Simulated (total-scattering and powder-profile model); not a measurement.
# Preferred orientation in the powder pattern of PbO

Litharge (PbO) (space group P4/nmm, No. 129), with a = 3.990 Å and c = 5.010 Å. The lines were simulated for Mo Kα₁ and Kα₂ radiation, once for crystallites that point in all directions alike and once for a sample with a preferred orientation. Lines that stand closer than their width are drawn as one, and each pattern is scaled to its own strongest.

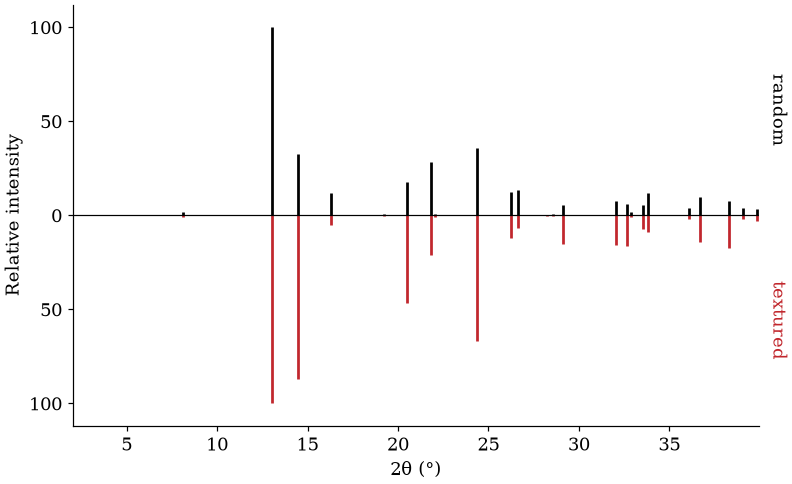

The clearest sign is the peak at 14.4°, (110): 33 % of the strongest in the random powder, 87 % in the textured one. The texture follows the March–Dollase function with parameter 1.5, over 1: crystallites lie mostly with (001) planes standing on the sample's surface, as needles do, and reflections of planes near to (001) lose.
